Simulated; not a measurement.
# CH₄FNO₂: single-point calculation

CH₄FNO₂, computed with RKS PBE0-D4/def2-TZVPP.

The geometry is the reactant side of a reaction. The reaction was set up to form O5–H6 and H1–F7 and to break H1–O2 and H6–F7 (atoms counted from 1 in the order of the input); sticks are drawn by distance alone. The geometry comes from this level: PBE0-D4/def2-TZVP.

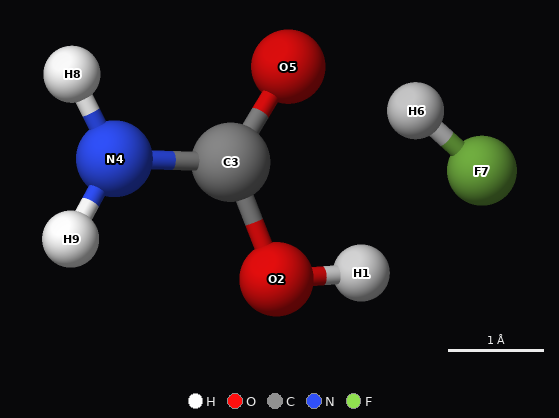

**Figure 1.** The structure as given in the input (ball-and-stick view, seen at a tilt; atoms are numbered from 1 in the order of the input). Bond lengths as drawn: C–N 1.34 Å, C–O 1.23 to 1.33 Å, F–H 0.97 Å, H–N 1.00 Å and H–O 0.98 Å.

Input
```yaml
crystal:
  periodic: [false, false, false]
  atoms:
    - {symbol: H, position_ang: [-0.223549, 0.152388, -1.565754]}
    - {symbol: O, position_ang: [-0.293663, -0.605952, -0.948560]}
    - {symbol: C, position_ang: [0.007105, -0.161214, 0.264607]}
    - {symbol: N, position_ang: [-0.055298, -1.116567, 1.200416]}
    - {symbol: O, position_ang: [0.311908, 1.002829, 0.512332]}
    - {symbol: H, position_ang: [0.266759, 1.762458, -0.805842]}
    - {symbol: F, position_ang: [0.139199, 1.895885, -1.763093]}
    - {symbol: H, position_ang: [0.156000, -0.874439, 2.149773]}
    - {symbol: H, position_ang: [-0.308463, -2.055489, 0.955920]}
basis:
  gaussian: {orbitals: def2-TZVPP}
hamiltonian: {xc: pbe0, dispersion: d4}
output: {orbitals: {seedname: orbitals}}
```

Run on 4 threads of Arm Neoverse V1, 23 GiB of memory available, shared host.

Command:
```bash
dft run in.yaml --threads 4 --pin off --events-out ev --progress --plain --max-ram 9574MiB
```

The program's output
```
Functional definition: PBE0
  name "PBE0"
  cite "Adamo & Barone, J. Chem. Phys. 110, 6158 (1999) doi:10.1063/1.478522"
  cite "Perdew, Burke & Ernzerhof, Phys. Rev. Lett. 77, 3865 (1996) doi:10.1103/PhysRevLett.77.3865"
  parent pbe
  parameter a = 0.25
  parameter kappa = 0.804
  parameter beta = 0.06672455060314922
  exchange = (1 - a)*pbe_x(kappa = kappa, mu = beta*pi^2/3) + a*exact_x
  correlation = pbe_c(beta = beta)
1029 factors; their error is unknown
mean field evaluation 1: about -9391.3857 eV, gradient 7.1e1 eV
mean field evaluation 2: about -9387.4028 eV, gradient 8.6e1 eV
mean field evaluation 4: about -9398.9553 eV, gradient 4.0e0 eV
mean field evaluation 8: about -9398.9826 eV, gradient 5.6e-2 eV
mean field evaluation 16: about -9399.0152 eV, gradient 9.0e-5 eV
mean field -9399.01515014 eV, -345.4074358863 hartree, gradient 9.0e-5 eV, S^2 0.000000; 0 other end points of the search recorded, 0 dependent functions left out
reference -9399.01517130 eV, -345.4074366639 hartree; 21, 21 occupied and 190, 190 virtual orbitals, 1029 factors
Total energy: -9399.11738769 eV, -345.4111930469 hartree
```

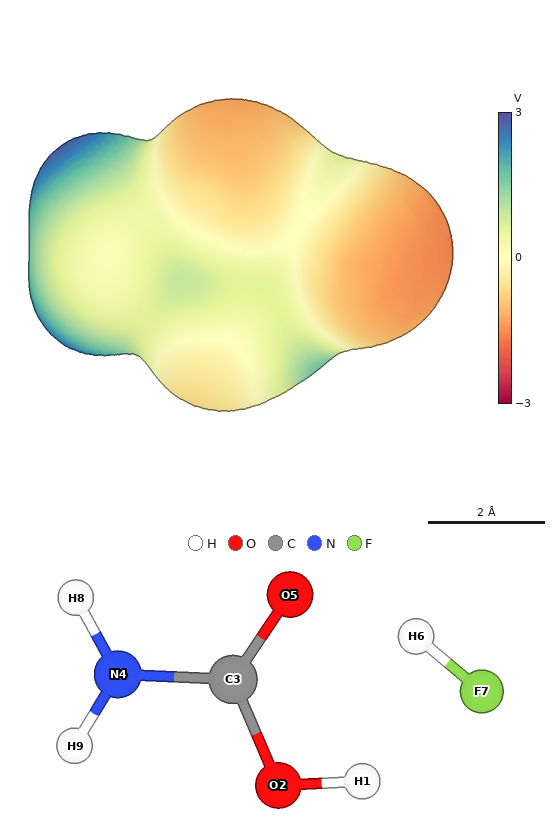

**Figure 2.** The molecular electrostatic potential painted on the density surface at 0.002 e/bohr³, seen at a tilt; red is negative and blue positive. The bare structure is drawn below in the same view.

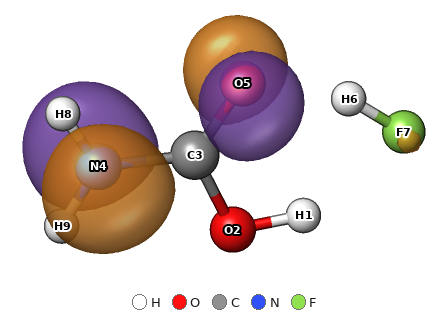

**Figure 3.** One frontier orbital at ±0.15 Å⁻³ᐟ² (orange and purple are the two phases), seen at a tilt. The HOMO, at −8.86 eV.

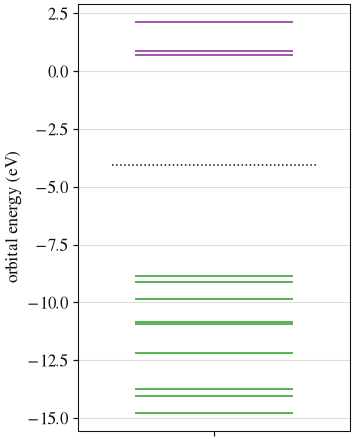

**Figure 4.** Orbital energies near the frontier; the dotted line parts filled from empty levels, and levels within 0.02 eV of each other stand side by side. Highest filled −8.86 eV, lowest empty 0.70 eV, 9.56 eV apart.

Results in brief

| quantity | value |
| --- | --- |
| outcome | converged |
| total energy | −9399.1174 eV |
| mean-field energy | −9399.0152 eV |
| dispersion energy | −0.1022 eV |
| SCF solution under orbital rotations | stable |
| HOMO | −8.86 eV |
| LUMO | 0.70 eV |
| wall time | 1.9 s (CPU time 7.2 s) |
| peak memory | 0.43 GiB |
